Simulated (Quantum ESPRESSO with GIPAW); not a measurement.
# SiO₂: what parts the ¹⁷O shieldings of O(2) and O(3)

SiO₂, orthorhombic, space group Ccce (No. 68). The magnetic shielding tensors come from a GIPAW calculation (PBEsol, Quantum ESPRESSO), after the atoms had been relaxed in the given cell. The method adds up four parts: the currents of the core electrons, of the valence electrons as smooth waves, and two corrections for what these waves miss close to the nucleus, one diamagnetic and one paramagnetic.

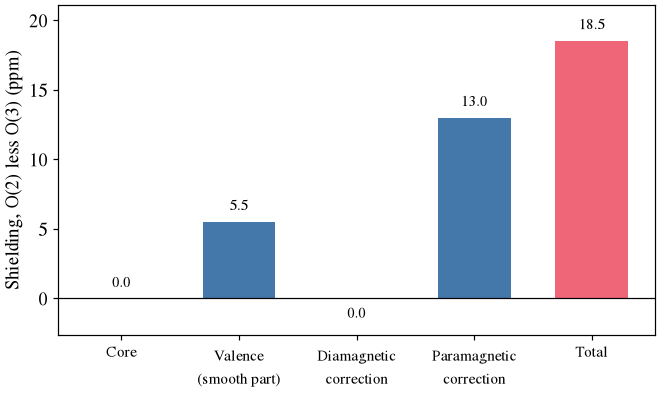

| site | neighbours | core | valence | diamagnetic corr. | paramagnetic corr. | shielding (ppm) |
| --- | --- | --- | --- | --- | --- | --- |
| O(3) | the bridge Si–O–Si (angle 174°) | 270.5 | 53.7 | 18.6 | −156.4 | 186.5 |
| O(4) | the bridge Si–O–Si (angle 128°) | 270.5 | 55.8 | 18.2 | −151.8 | 192.8 |
| O(1) | the bridge Si–O–Si (angle 180°) | 270.5 | 58.5 | 18.7 | −145.4 | 202.4 |
| O(2) | the bridge Si–O–Si (angle 178°) | 270.5 | 59.3 | 18.6 | −143.4 | 205.0 |

O(2) is shielded by 18.5 ppm more than O(3). Most of this, 13.0 ppm, comes from the paramagnetic correction. The core, though it shields strongly, is taken from the free atom and drops out of the difference. The paramagnetic part depends on how easily the field mixes filled with empty states around the atom, which is where neighbours and bonds tell. This is not the usual form of SiO₂, which has the space group P3₁21.

Measured cost of this study's runs, whether or not they are used above (PBEsol, SiO2, 24 atoms, k-mesh 3×3×2, cutoff 55 Ry), all on 4 MPI ranks of Arm Neoverse V1, shared host:

| program | run | wall time |
| --- | --- | --- |
| Quantum ESPRESSO's pw.x | SCF | 8.3 min |
| Quantum ESPRESSO's gipaw.x | NMR shieldings | 51 min |

Each time is that of one step. Some steps read the files of earlier runs, which need not all be listed here.

[This study's Quantum ESPRESSO runs used a patched development version (8.0dev).]
